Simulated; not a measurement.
# CrCl3: the spin model worked by hand

The couplings of CrCl3 come from one DFT run. What ordering temperature do they give in mean field, and can the program's values be reproduced by hand?

Method: LDA with U = 3.5 eV on Cr d; plane-wave spin-polarised DFT, collinear, default PAW files, exchange couplings from one run's states.

In doubt: couplings from runs with rigid moments are approximate, which bears on exchange couplings and what follows from them.

### Step 1. Starting point

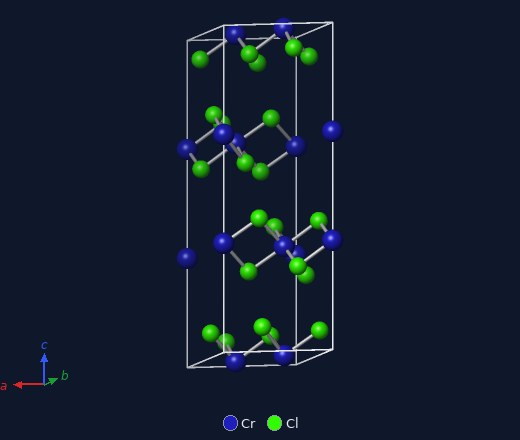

Start, viewed from a free direction; chromium blue, chlorine green. This picture shows the conventional cell, with its axes. Bonds to atoms that aren't drawn are left out. Some periodic images of atoms are drawn too.

As a file:

```cif
data_structure
_symmetry_space_group_name_H-M 'R-3:H'
_symmetry_Int_Tables_number 148
_cell_length_a 5.9961
_cell_length_b 5.9961
_cell_length_c 17.8852
_cell_angle_alpha 90.000
_cell_angle_beta 90.000
_cell_angle_gamma 120.000
_cell_volume 556.88
loop_
_atom_site_label
_atom_site_type_symbol
_atom_site_symmetry_multiplicity
_atom_site_Wyckoff_symbol
_atom_site_fract_x
_atom_site_fract_y
_atom_site_fract_z
_atom_site_occupancy
Cr1 Cr 6 c 0.33333 0.66667 0.33320 1
Cl1 Cl 18 f 0.31069 0.97765 0.25866 1
```

### Step 2. What the run gave

Contents of input.yaml:

```yaml
crystal:
  lattice:
    - [2.9980550308, 1.7309278791, 5.9617363935]
    - [-2.9980550308, 1.7309278791, 5.9617363935]
    - [0.0, -3.4618557582, 5.9617363935]
  atoms:
    - { symbol: Cr, position: [0.33346941, 0.33346941, 0.33346941], spin: 2.8 }
    - { symbol: Cr, position: [0.66653059, 0.66653059, 0.66653059], spin: 2.8 }
    - { symbol: Cl, position: [0.7189922, 0.07437532, 0.43065408] }
    - { symbol: Cl, position: [0.92562468, 0.56934592, 0.2810078] }
    - { symbol: Cl, position: [0.07437532, 0.43065408, 0.7189922] }
    - { symbol: Cl, position: [0.56934592, 0.2810078, 0.92562468] }
    - { symbol: Cl, position: [0.2810078, 0.92562468, 0.56934592] }
    - { symbol: Cl, position: [0.43065408, 0.7189922, 0.07437532] }
magnetization:
  spin_polarized: true
kpoints:
  mp_grid: { grid: [6, 6, 6] }
  band_path:
    path:
      - [0.0, 0.0, 0.0]
      - [-0.5, -0.5, -0.5]
      - [-0.5, -0.222864704, -0.777135296]
      - [-0.222864704, 0.222864704, -0.5]
      - [0.0, 0.0, -0.5]
      - [0.0, 0.0, 0.0]
      - [0.0, 0.361432352, -0.361432352]
    npoints: 11
hamiltonian:
  xc: lda
  hubbard:
    sites: [{ species: Cr, l: d, u_eff: 3.5, starting_ns: occupation_matrices }]
    projectors: ortho-atomic
scf:
  occupations: { method: fermi_dirac, width: 0.02 }
  lower_state_search: "off"
output:
  write_bands: true
  eigenstates:
    nscf_kmesh: { grid: [6, 6, 6] }
    top_band: c70
    exchange_couplings: { magnetic: [{ species: Cr }] }
checkpoint:
  read: ground.run
```

The run is started by

```bash
> dft run input.yaml --threads 4 --pin off --max-ram 8192MiB --backend cpu --events-out ev --progress --plain --runs-dir out
```

Numbers of over 12 decimals in the logs are rounded to 6 here.

The program printed:

```text
[...]
k-point 0 ↑: bands = [... 31 lower, 1.7613, 1.9969, 2.3048, 2.4070, 2.4070, 2.6461, 2.6461, 5.1246, ... 7 higher]
  k-point 1 ↑: bands = [... 31 lower, 1.7642, 2.0346, 2.3121, 2.3638, 2.3942, 2.5681, 2.7029, 5.0832, ... 7 higher]
  k-point 2 ↑: bands = [... 31 lower, 1.8063, 2.1388, 2.1767, 2.2844, 2.4320, 2.5204, 2.7935, 5.0353, ... 7 higher]
  k-point 39 ↓: bands = [... 31 lower, 2.3276, 6.6223, 6.6223, 6.7645, 6.7691, 6.9015, 6.9015, 7.2146, ... 7 higher]
Occupation matrices written to <dir>
[key lines of the parts left out:]
SCF converged after 13 iterations
Magnetization: 6.0000 μB (38.0000 up, 32.0000 down)
Free energy (F): -12914.542417 eV
Fermi energy:    3.889702 eV
```

Wall time 5 min (4 threads of Arm Neoverse V2, shared host); peak memory 2 GiB.

This run about the ferromagnetic state, at constrained moments, gave the couplings below. The convention is E = −Σ J_ij e_i·e_j over ordered pairs of unit vectors, so every pair counts twice and J > 0 favours parallel moments. The Cr atoms that carry the moments see the same couplings, so one of them stands for all; s is +1 for neighbours whose moment is parallel in this state and −1 for opposed ones.

```csv
distance (Å),neighbours z,s,J (meV)
3.46,3,+1,4.24
5.96,1,+1,0.0213
6.00,6,+1,0.236
```

Shells beyond 6.00 Å are left out: from this cut on the running sum stays, over the next shells, within 2.5 % of the sum out to 11.9 Å, so closeness to the program's value is partly built in; the exercise shows the formula.

### Step 3. The molecular field

In mean field each spin sees h = 2 J₀ m along its own direction, with J₀ = Σ z s J (the 2 comes from counting each pair twice). For classical unit spins m = coth x − 1/x with x = h/k_BT, which is x/3 for small x, so order sets in at k_BT = 2 J₀/3.

| distance (Å) | z × s × J | term (meV) | running J₀ (meV) | 2 J₀/3k_B (K) |
| --- | --- | --- | --- | --- |
| 3.46 | 3 × (+1) × (4.24) | 12.7 | 12.7 | 98.4 |
| 5.96 | 1 × (+1) × (0.0213) | 0.0213 | 12.7 | 98.6 |
| 6.00 | 6 × (+1) × (0.236) | 1.42 | 14.2 | 110 |

With k_B = 0.08617 meV/K: T = 2 × 14.16 / (3 × 0.08617) = 110 K. The program, summing all shells, gives 111 K.

### Step 4. A check against total energies

The energy of a collinear order is −Σ z s J a spin, with the signs s of that order. Summed by program over every pair out to 11.9 Å, against the free energies of self-consistent runs at a smearing of 0.02 eV (meV a magnetic atom, above «ferro ++»; q in fractions of the reciprocal vectors of the smallest cell):

| typed order | from the couplings | self-consistent | largest moment (μB) |
| --- | --- | --- | --- |
| antiferro q=(0,0,1/2) +−−+ | 19.1 | 18.6 | 2.79 |
| antiferro +− | 25.4 | 24.1 | 2.78 |
| antiferro q=(1/2,1/2,1/2) +−+− | 25.6 | 24.3 | 2.78 |

### Step 5. What came out

| Quantity | Value |
| --- | --- |
| J₀ from the table | 14.2 meV |
| mean-field temperature by hand | 110 K |
| mean-field temperature of the program | 111 K |

What this shows: The table gives J₀ = 14.2 meV and a mean-field temperature of 110 K, 1.3 % from the program's value. Summed by distance, the neighbours at 3.46 Å support the order most, with 12.7 meV. The couplings miss the energies of the other orders by up to 5 %; leaving out the last 1 Å of pairs moves the sums by under 0.01 meV. Fluctuations lower the estimate: 51.1 K by Tyablikov, against 111 K in mean field. The measured 15 K (Neel temperature, onset of (0,0,9/2) magnetic Bragg peak; “Gapless Dirac magnons in CrCl3” (2021, arxiv:2110.10771)) is not set against the computed temperatures: the state computed is of another kind than the measured one, or its couplings lead away from it.

To bear in mind: In sibling runs with other settings (the kind of rotation and doping; 1 of 6 at rigid moments) the mean-field temperature, where this order stays the lowest by its couplings, runs from 103 to 415 K. This exercise is set only for crystals whose listed pairs give the program's mean-field value within 4 %, so that agreement is no test of the method. Temperatures are for classical spins of fixed length. The cell is a computed entry of a database, at its computed volume; whether it is the phase that this substance takes at low temperature was not checked, so the results belong to this structure alone. Left out of this account: 3 Monte Carlo runs that failed a check (kept pairs that miss the full mean field or do not join the spins in all directions, a cold end out of equilibrium, or a doubtful anisotropy). The program's own search for lower states was off in the run that this rests on.

[Logs and program files are shortened in this print: banners, set-up blocks, solver, clock and traceback lines can be left out without a mark of their own.]

[Logs are printed without paths, hosts, clocks, repeated set-up lines and the standing remarks that a program may print on its own settings, such as how far it seeks lower states.]

[Hosts, paths, dates, database ids (printed as entryN), source tags and the programs' standing remarks are cut or masked in the printed files.]

[Where a cell is said to come from a database of computed structures, the database is the Materials Project.]
